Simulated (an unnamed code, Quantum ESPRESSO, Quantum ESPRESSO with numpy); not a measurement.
# CeO2: band edges in two programs, part 3 of 4

Aim: do two plane-wave programs agree on the gap, masses and deformation potentials of CeO2?

Quantum ESPRESSO 7.5 and the unnamed code; DFT PBE, scalar-relativistic, plane waves, SSSP efficiency pseudopotentials (the session's first sound run).

So far, gap (eV): step 4 (effective masses, Quantum ESPRESSO) 1.85.

## 5. Transport from the interpolated bands, Quantum ESPRESSO

The bands are interpolated by star functions and summed on a fine mesh. With rigid bands and one relaxation time τ, the Seebeck coefficient is free of τ and the conductivities scale with it.

This step: DFT PBE, scalar-relativistic, plane waves, SSSP efficiency pseudopotentials (Quantum ESPRESSO with numpy post-processing).

Numbers from this step:

| Quantity | Value |
| --- | --- |
| hole density-of-states mass at 300 K | 8.22 m_e, all valleys |
| electron density-of-states mass at 300 K | 24.8 m_e, all valleys; rough where light |
| gap used | 1.847 eV |

Mean of the diagonal. The Seebeck coefficient by n-type doping:

| n-type doping (cm^-3) | 300 K (μV/K) | 600 K (μV/K) | 900 K (μV/K) |
| --- | --- | --- | --- |
| 1.0e17 | -1082 | -1176 | 497 |
| 1.0e18 | -884 | -977 | -932 |
| 3.0e18 | -789 | -882 | -919 |
| 1.0e19 | -685 | -779 | -825 |
| 3.0e19 | -591 | -684 | -732 |
| 1.0e20 | -487 | -580 | -628 |
| 3.0e20 | -393 | -486 | -533 |
| 1.0e21 | -292 | -383 | -430 |

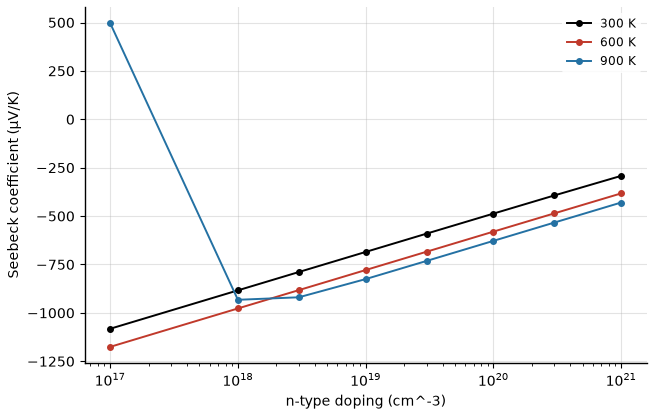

Seebeck coefficient, plotted against n-type doping.

Mean of the diagonal. The Seebeck coefficient by p-type doping:

| p-type doping (cm^-3) | 300 K (μV/K) | 600 K (μV/K) | 900 K (μV/K) |
| --- | --- | --- | --- |
| 1.0e17 | 967 | 1057 | 1031 |
| 1.0e18 | 768 | 859 | 906 |
| 3.0e18 | 674 | 764 | 812 |
| 1.0e19 | 570 | 661 | 709 |
| 3.0e19 | 476 | 566 | 614 |
| 1.0e20 | 373 | 463 | 510 |
| 3.0e20 | 281 | 369 | 416 |
| 1.0e21 | 185 | 268 | 314 |

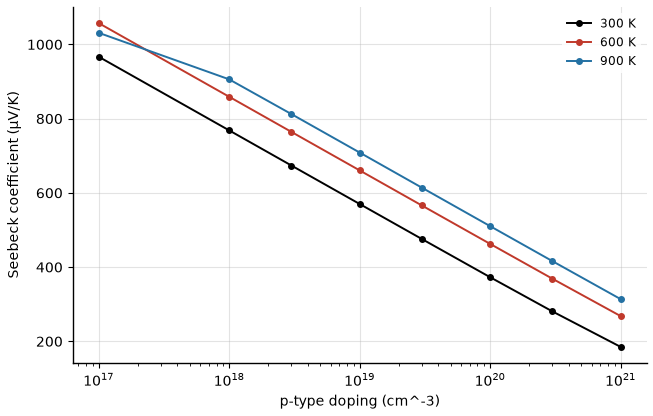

Seebeck coefficient against p-type doping.

Settings: bands on 18×18×18 points, 1247 star functions (5 a point), sums on 108×108×108; no shift of the gap.

## 6. Deformation potentials, Quantum ESPRESSO

Levels of different cells share no zero. Differences between bands need none; single edges are taken against the potential at the nuclei and a deep semicore band.

Numbers from this step:

| Property | Result |
| --- | --- |
| bulk modulus | 174.5 GPa |
| conduction volume potential | -2.322 eV, from the electrostatic potential at the nuclei |
| valence volume potential | 0.484 eV, from the electrostatic potential at the nuclei |
| C11 | 330.4 GPa |
| C12 | 95.9 GPa |
| C44 | 49.2 GPa |
| Ξu of the L valleys | -0.762 eV, Herring-Vogt Xi_u of that conduction valley |
| Ξu of the X valleys | 0.849 eV, Herring-Vogt Xi_u of that conduction valley |
| effective acoustic potentials | 2.39 eV, electrons, as the scattering model takes them: the volume part, with a shear part where a uniaxial potential or b and d were obtained; below cubic symmetry the r.m.s. over the strain directions that were run, each counted once |
| volume deformation potential of the gap | -2.805 eV, dE_gap/dlnV |
| pressure coefficient of the gap | 16.1 meV/GPa |

Central differences at +-0.01; hydro per unit volume strain; trig: xy = yz = xz; mean over a degenerate set; potential at the nuclei: smooth potential under a Gaussian of 0.2 Å, mean over atoms; neither reference gives absolute potentials. Deformation, by row:

| strain | band | point | kx (Å⁻¹) | ky (Å⁻¹) | kz (Å⁻¹) | dE/d(strain), from the electrostatic potential at the nuclei (eV) | the same from the deepest semicore band (eV) | lowest branch less the mean (eV) | highest branch less the mean (eV) |
| --- | --- | --- | --- | --- | --- | --- | --- | --- | --- |
| hydro | conduction | L | 0.574 | -0.574 | 0.574 | -2.322 | - | - | - |
| hydro | conduction | X | -1.149 | 0 | 0 | -2.356 | - | - | - |
| hydro | valence | Γ-K 0.71 | 0 | 0.616 | -0.616 | 0.484 | - | - | - |
| zz | conduction | L | 0.574 | -0.574 | 0.574 | -2.318 | - | - | - |
| zz | conduction | X | -1.149 | 0 | 0 | -2.635 | - | - | - |
| zz | conduction | X | 0 | 0 | -1.149 | -1.787 | - | - | - |
| zz | valence | Γ-K 0.71 | 0 | 0.616 | -0.616 | 1.209 | - | - | - |
| zz | valence | Γ-K 0.71 | 0.616 | -0.616 | 0 | -0.974 | - | - | - |
| trig | conduction | L | 0.574 | -0.574 | 0.574 | 0.506 | 0.5 | - | - |
| trig | conduction | L | 0.574 | 0.574 | -0.574 | 0.507 | 0.5 | - | - |
| trig | conduction | L | -0.574 | -0.574 | -0.574 | -1.524 | -1.531 | - | - |
| trig | conduction | X | -1.149 | 0 | 0 | 0.031 | 0.024 | - | - |
| trig | valence | Γ-K 0.71 | 0 | 0.616 | -0.616 | 0.09 | 0.083 | - | - |
| trig | valence | Γ-K 0.71 | -0.616 | 0 | -0.616 | -0.109 | -0.116 | - | - |

One per cent more volume, by uniform scaling, moves the gap of 1.85 eV by -28 meV.

## 7. Zone-centre phonons and dielectric response, Quantum ESPRESSO

The response to fields and displacements at Γ gives ε∞, the Born charges and the optical modes.

This step: DFT PBE, scalar-relativistic, plane waves, SSSP efficiency pseudopotentials (Quantum ESPRESSO 7.5).

Contents of ph.in:

```
phonons
&INPUTPH
  prefix = 'x'
  outdir = './tmp'
  fildyn = 'g.dyn'
  tr2_ph = 1.0d-16
  epsil  = .true.
/
0.000000000 0.000000000 0.000000000
```

Contents of scf.in:

```
&CONTROL
  calculation = 'scf'
  prefix      = 'x'
  outdir      = './tmp'
  pseudo_dir  = './pseudo'
  tprnfor     = .true.
  tstress     = .true.
/
&SYSTEM
  ibrav       = 0
  nat         = 3
  ntyp        = 2
  ecutwfc     = 60.0
  ecutrho     = 480.0
  occupations = 'fixed'
  nbnd        = 14
/
&ELECTRONS
  conv_thr         = 1.0d-12
  mixing_beta      = 0.7
  electron_maxstep = 100
/
ATOMIC_SPECIES
 Ce    140.1160  Ce.upf
 O      15.9990  O.upf
CELL_PARAMETERS angstrom
     0.000000000    2.734459419    2.734459419
     2.734459419    0.000000000    2.734459419
     2.734459419    2.734459419    0.000000000
ATOMIC_POSITIONS crystal
 Ce     0.000000000   0.000000000   0.000000000
 O      0.250000000   0.250000000   0.250000000
 O      0.750000000   0.750000000   0.750000000
K_POINTS automatic
 8 8 8 0 0 0
```

Launch:

```sh
OMP_NUM_THREADS=1 mpirun -n 4 ph.x -nk 4 -in ph.in > ph.out
```

Log:

```text
[banner, memory and clock lines left out]
Program PHONON v.7.5

     ./tmp/x.save/

     file Ce.upf: wavefunction(s)  6S 0P 5D 0D 4F 0F renormalized
     file O.upf: wavefunction(s)  2P renormalized

     IMPORTANT: XC functional enforced from input :
     Exchange-correlation= PBE
                           (   1   4   3   4   0   0   0)
     Any further DFT definition will be discarded
     Please, verify this is what you really want

     G-vector sticks info

     Reading collected, re-writing distributed wavefunctions in ./tmp/

     Number and degeneracy of irreps per q-point
       N         xq(1)         xq(2)         xq(3)   N irreps
       1   0.000000000   0.000000000   0.000000000       3
        3   3   3

     Calculation of q =    0.0000000   0.0000000   0.0000000

     phonons

     bravais-lattice index     =            0
     lattice parameter (alat)  =       7.3078  a.u.
     unit-cell volume          =     275.9568 (a.u.)^3
     number of atoms/cell      =            3
     number of atomic types    =            2
     kinetic-energy cut-off    =      60.0000  Ry
     charge density cut-off    =     480.0000  Ry
     convergence threshold     =      1.0E-16
     beta                      =       0.7000
     number of iterations used =            4
     Exchange-correlation= PBE
                           (   1   4   3   4   0   0   0)

     celldm(1)=    7.30778  celldm(2)=    0.00000  celldm(3)=    0.00000
     celldm(4)=    0.00000  celldm(5)=    0.00000  celldm(6)=    0.00000

     crystal axes: (cart. coord. in units of alat)
               a(1) = (  0.0000  0.7071  0.7071 )
               a(2) = (  0.7071  0.0000  0.7071 )
               a(3) = (  0.7071  0.7071  0.0000 )

     reciprocal axes: (cart. coord. in units 2 pi/alat)
               b(1) = ( -0.7071  0.7071  0.7071 )
               b(2) = (  0.7071 -0.7071  0.7071 )
               b(3) = (  0.7071  0.7071 -0.7071 )

     Atoms inside the unit cell:

     Cartesian axes

     site n.  atom      mass           positions (alat units)
        1  Ce    140.1160   tau(    1) = (    0.00000    0.00000    0.00000  )
        2  O      15.9990   tau(    2) = (    0.35355    0.35355    0.35355  )
        3  O      15.9990   tau(    3) = (    1.06066    1.06066    1.06066  )

     Computing dynamical matrix for
                    q = (   0.0000000   0.0000000   0.0000000 )

     49 Sym.Ops. (with q -> -q+G )

     G cutoff =  649.3102  (  48869 G-vectors)     FFT grid: ( 54, 54, 54)
     G cutoff =  324.6551  (  17261 G-vectors)  smooth grid: ( 40, 40, 40)
     number of k points=    29
                       cart. coord. in units 2pi/alat
        k(    1) = (   0.0000000   0.0000000   0.0000000), wk =   0.0039062
        k(    2) = (   0.0883883   0.0883883  -0.0883883), wk =   0.0312500
        k(    3) = (   0.1767767   0.1767767  -0.1767767), wk =   0.0312500
        k(    4) = (   0.2651650   0.2651650  -0.2651650), wk =   0.0312500
        k(    5) = (  -0.3535534  -0.3535534   0.3535534), wk =   0.0156250
        k(    6) = (   0.1767767   0.0000000   0.0000000), wk =   0.0234375
        k(    7) = (   0.2651650   0.0883883  -0.0883883), wk =   0.0937500
        k(    8) = (   0.3535534   0.1767767  -0.1767767), wk =   0.0937500
        k(    9) = (  -0.2651650  -0.4419417   0.4419417), wk =   0.0937500
        k(   10) = (  -0.1767767  -0.3535534   0.3535534), wk =   0.0937500
        k(   11) = (  -0.0883883  -0.2651650   0.2651650), wk =   0.0937500
        k(   12) = (   0.0000000  -0.1767767   0.1767767), wk =   0.0468750
        k(   13) = (   0.3535534   0.0000000   0.0000000), wk =   0.0234375
        k(   14) = (   0.4419417   0.0883883  -0.0883883), wk =   0.0937500
        k(   15) = (  -0.1767767  -0.5303301   0.5303301), wk =   0.0937500
        k(   16) = (  -0.0883883  -0.4419417   0.4419417), wk =   0.0937500
[...]
k(   22) = (   0.3535534   0.1767767   0.0000000), wk =   0.0937500
        k(   23) = (  -0.2651650  -0.4419417   0.6187184), wk =   0.1875000
        k(   24) = (  -0.1767767  -0.3535534   0.5303301), wk =   0.0937500
        k(   25) = (  -0.1767767  -0.5303301   0.7071068), wk =   0.0937500
        k(   26) = (  -0.0883883  -0.4419417   0.6187184), wk =   0.1875000
        k(   27) = (   0.0000000  -0.3535534   0.5303301), wk =   0.0937500
        k(   28) = (  -0.7071068   0.1767767  -0.0000000), wk =   0.0468750
        k(   29) = (  -0.7071068   0.3535534   0.0000000), wk =   0.0234375

     PseudoPot. # 1 for Ce read from file:
     ./pseudo/Ce.upf
     Pseudo is Projector augmented-wave + core cor, Zval = 12.0
     Shape of augmentation charge: BESSEL
     Using radial grid of 1102 points,  8 beta functions with:
                l(1) =   0
                l(2) =   0
                l(3) =   1
                l(4) =   1
                l(5) =   2
                l(6) =   2
                l(7) =   3
                l(8) =   3
     Q(r) pseudized with 0 coefficients

     PseudoPot. # 2 for O  read from file:
     ./pseudo/O.upf
     Pseudo is Projector augmented-wave + core cor, Zval =  6.0
     Shape of augmentation charge: BESSEL
     Using radial grid of 1095 points,  4 beta functions with:
                l(1) =   0
                l(2) =   0
                l(3) =   1
                l(4) =   1
     Q(r) pseudized with 0 coefficients

     Mode symmetry, O_h (m-3m)  point group:

     Electric field:
     Dielectric constant
     Born effective charges as d Force / d E

     Atomic displacements:
     There are    3 irreducible representations

     Representation     1      3 modes -  To be done

     Representation     2      3 modes -  To be done

     Representation     3      3 modes -  To be done

     Alpha used in Ewald sum =   2.8000

     Electric Fields Calculation

      thresh= 1.000E-02 alpha_mix =  0.700 |ddv_scf|^2 =  1.352E-08

      thresh= 1.163E-05 alpha_mix =  0.700 |ddv_scf|^2 =  5.814E-10

      thresh= 2.411E-06 alpha_mix =  0.700 |ddv_scf|^2 =  5.838E-11

      thresh= 7.641E-07 alpha_mix =  0.700 |ddv_scf|^2 =  3.150E-12

      thresh= 1.775E-07 alpha_mix =  0.700 |ddv_scf|^2 =  6.489E-14

      thresh= 2.547E-08 alpha_mix =  0.700 |ddv_scf|^2 =  8.433E-16

      thresh= 2.904E-09 alpha_mix =  0.700 |ddv_scf|^2 =  7.696E-17

     End of electric fields calculation

          Dielectric constant in cartesian axis

          (       7.973882632      -0.000000000      -0.000000000 )
          (      -0.000000000       7.973882632      -0.000000000 )
          (       0.000000000      -0.000000000       7.973882632 )

          Effective charges (d Force / dE) in cartesian axis without acoustic sum rule applied (asr)

           atom    1  Ce    Mean Z*:        5.74784
      Ex  (        5.74784        0.00000        0.00000 )
      Ey  (        0.00000        5.74784       -0.00000 )
      Ez  (        0.00000        0.00000        5.74784 )
           atom    2  O     Mean Z*:       -2.87975
      Ex  (       -2.87975        0.00000        0.00000 )
      Ey  (        0.00000       -2.87975        0.00000 )
      Ez  (        0.00000        0.00000       -2.87975 )
           atom    3  O     Mean Z*:       -2.87975
      Ex  (       -2.87975        0.00000        0.00000 )
      Ey  (        0.00000       -2.87975        0.00000 )
      Ez  (        0.00000        0.00000       -2.87975 )

          Effective charges Sum: Mean:       -0.01165
             -0.01165        0.00000        0.00000
              0.00000       -0.01165        0.00000
              0.00000        0.00000       -0.01165

          Effective charges (d Force / dE) in cartesian axis with asr applied:
           atom    1  Ce    Mean Z*:        5.75173
      E*x (        5.75173       -0.00000       -0.00000 )
      E*y (       -0.00000        5.75173       -0.00000 )
      E*z (       -0.00000       -0.00000        5.75173 )
           atom    2  O     Mean Z*:       -2.87586
      E*x (       -2.87586        0.00000        0.00000 )
      E*y (        0.00000       -2.87586        0.00000 )
      E*z (        0.00000        0.00000       -2.87586 )
           atom    3  O     Mean Z*:       -2.87586
      E*x (       -2.87586        0.00000        0.00000 )
      E*y (        0.00000       -2.87586        0.00000 )
      E*z (        0.00000        0.00000       -2.87586 )

     Representation #   1 modes #   1   2   3

     Self-consistent Calculation

      thresh= 1.000E-02 alpha_mix =  0.700 |ddv_scf|^2 =  3.627E-07

      thresh= 6.022E-05 alpha_mix =  0.700 |ddv_scf|^2 =  1.515E-08

      thresh= 1.231E-05 alpha_mix =  0.700 |ddv_scf|^2 =  1.639E-11

      thresh= 4.049E-07 alpha_mix =  0.700 |ddv_scf|^2 =  9.013E-13

      thresh= 9.494E-08 alpha_mix =  0.700 |ddv_scf|^2 =  3.214E-15

      thresh= 5.670E-09 alpha_mix =  0.700 |ddv_scf|^2 =  1.845E-17

     End of self-consistent calculation

     Convergence has been achieved

     Representation #   2 modes #   4   5   6

     Self-consistent Calculation

      thresh= 1.000E-02 alpha_mix =  0.700 |ddv_scf|^2 =  1.745E-07

      thresh= 4.177E-05 alpha_mix =  0.700 |ddv_scf|^2 =  5.711E-09

      thresh= 7.557E-06 alpha_mix =  0.700 |ddv_scf|^2 =  2.018E-10

      thresh= 1.420E-06 alpha_mix =  0.700 |ddv_scf|^2 =  1.661E-12

      thresh= 1.289E-07 alpha_mix =  0.700 |ddv_scf|^2 =  1.019E-14

      thresh= 1.010E-08 alpha_mix =  0.700 |ddv_scf|^2 =  5.724E-17

     End of self-consistent calculation

     Convergence has been achieved

     Representation #   3 modes #   7   8   9

     Self-consistent Calculation

      thresh= 1.000E-02 alpha_mix =  0.700 |ddv_scf|^2 =  2.750E-07

      thresh= 5.244E-05 alpha_mix =  0.700 |ddv_scf|^2 =  3.057E-08

      thresh= 1.748E-05 alpha_mix =  0.700 |ddv_scf|^2 =  4.364E-11

      thresh= 6.606E-07 alpha_mix =  0.700 |ddv_scf|^2 =  3.944E-13

      thresh= 6.280E-08 alpha_mix =  0.700 |ddv_scf|^2 =  1.584E-14

      thresh= 1.259E-08 alpha_mix =  0.700 |ddv_scf|^2 =  2.014E-16

      thresh= 1.419E-09 alpha_mix =  0.700 |ddv_scf|^2 =  8.683E-18

     End of self-consistent calculation

     Convergence has been achieved

     Number of q in the star =    1
     List of q in the star:
          1   0.000000000   0.000000000   0.000000000

          Dielectric constant in cartesian axis

          (       7.973882632      -0.000000000      -0.000000000 )
          (      -0.000000000       7.973882632      -0.000000000 )
          (       0.000000000      -0.000000000       7.973882632 )

          Effective charges (d Force / dE) in cartesian axis without acoustic sum rule applied (asr)

           atom    1  Ce    Mean Z*:        5.74784
      Ex  (        5.74784        0.00000        0.00000 )
      Ey  (        0.00000        5.74784       -0.00000 )
      Ez  (        0.00000        0.00000        5.74784 )
           atom    2  O     Mean Z*:       -2.87975
      Ex  (       -2.87975        0.00000        0.00000 )
      Ey  (        0.00000       -2.87975        0.00000 )
      Ez  (        0.00000        0.00000       -2.87975 )
           atom    3  O     Mean Z*:       -2.87975
      Ex  (       -2.87975        0.00000        0.00000 )
      Ey  (        0.00000       -2.87975        0.00000 )
      Ez  (        0.00000        0.00000       -2.87975 )

          Effective charges Sum: Mean:       -0.01165
             -0.01165        0.00000        0.00000
              0.00000       -0.01165        0.00000
              0.00000        0.00000       -0.01165

          Effective charges (d Force / dE) in cartesian axis with asr applied:
           atom    1  Ce    Mean Z*:        5.75173
      E*x (        5.75173       -0.00000       -0.00000 )
      E*y (       -0.00000        5.75173       -0.00000 )
      E*z (       -0.00000       -0.00000        5.75173 )
           atom    2  O     Mean Z*:       -2.87586
      E*x (       -2.87586        0.00000        0.00000 )
      E*y (        0.00000       -2.87586        0.00000 )
      E*z (        0.00000        0.00000       -2.87586 )
           atom    3  O     Mean Z*:       -2.87586
      E*x (       -2.87586        0.00000        0.00000 )
      E*y (        0.00000       -2.87586        0.00000 )
      E*z (        0.00000        0.00000       -2.87586 )

     Diagonalizing the dynamical matrix

     q = (    0.000000000   0.000000000   0.000000000 )

 **************************************************************************
     freq (    1) =       0.107269 [THz] =       3.578122 [cm-1]
     freq (    2) =       0.107269 [THz] =       3.578122 [cm-1]
     freq (    3) =       0.107269 [THz] =       3.578122 [cm-1]
     freq (    4) =       7.709400 [THz] =     257.157908 [cm-1]
     freq (    5) =       7.709400 [THz] =     257.157908 [cm-1]
     freq (    6) =       7.709400 [THz] =     257.157908 [cm-1]
     freq (    7) =      12.506604 [THz] =     417.175393 [cm-1]
     freq (    8) =      12.506604 [THz] =     417.175393 [cm-1]
     freq (    9) =      12.506604 [THz] =     417.175393 [cm-1]
 **************************************************************************

     Mode symmetry, O_h (m-3m)  point group:

     freq (   1-   3) =          3.6  [cm-1]   --> T_1u G_15  G_4- I
     freq (   4-   6) =        257.2  [cm-1]   --> T_1u G_15  G_4- I
     freq (   7-   9) =        417.2  [cm-1]   --> T_2g G_25' G_5+ R
```

ε∞:

```
7.97 0.00 0.00
0.00 7.97 0.00
0.00 0.00 7.97
```

Born charge (rows field, columns displacement), before the sum rule (e), principal values of the symmetric part by kind of site:

| atom | atoms with these values | low | middle | high | mean |
| --- | --- | --- | --- | --- | --- |
| Ce1 | 1 | 5.75 | 5.75 | 5.75 | 5.75 |
| O2 | 2 | -2.88 | -2.88 | -2.88 | -2.88 |

In full for Ce1:

```
5.75 0.00 0.00
0.00 5.75 0.00
0.00 0.00 5.75
```

Normalised displacements of the dynamical-matrix file; no sum rule. The modes at Γ (shares of kinetic energy by element, %):

| mode | frequency (cm⁻¹) | symmetry | Ce % | O % |
| --- | --- | --- | --- | --- |
| 1 | 3.6 | T_1u G_15 G_4- I | 81 | 19 |
| 2 | 3.6 | T_1u G_15 G_4- I | 81 | 19 |
| 3 | 3.6 | T_1u G_15 G_4- I | 81 | 19 |
| 4 | 257.2 | T_1u G_15 G_4- I | 19 | 81 |
| 5 | 257.2 | T_1u G_15 G_4- I | 19 | 81 |
| 6 | 257.2 | T_1u G_15 G_4- I | 19 | 81 |
| 7 | 417.2 | T_2g G_25' G_5+ R | 0 | 100 |
| 8 | 417.2 | T_2g G_25' G_5+ R | 0 | 100 |
| 9 | 417.2 | T_2g G_25' G_5+ R | 0 | 100 |

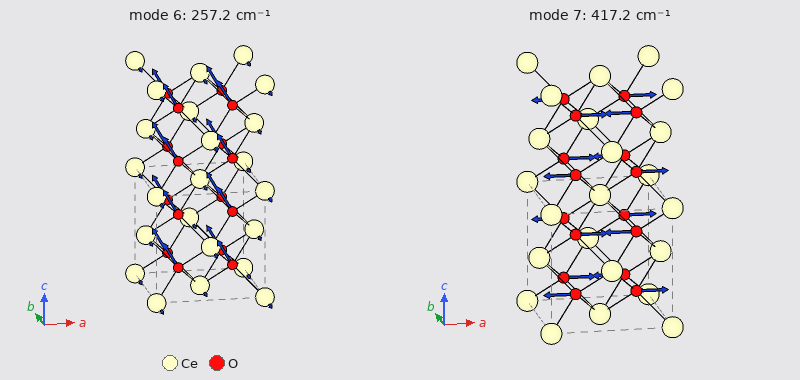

Displacement patterns of modes 6 and 7 at Γ; arrows are exaggerated. 1×1×2 conventional cells are drawn. Some periodic images of atoms are drawn too.

[end of part 3 of 4]

[Launcher and loader lines and one remark on files are left out of these logs.]

[Logs are printed without paths, hosts, clocks, repeated set-up lines and the standing remarks that a program may print on its own settings, such as how far it seeks lower states.]

[Hosts, paths, dates, database ids (printed as entryN), source tags and the programs' standing remarks are cut or masked in the printed files.]
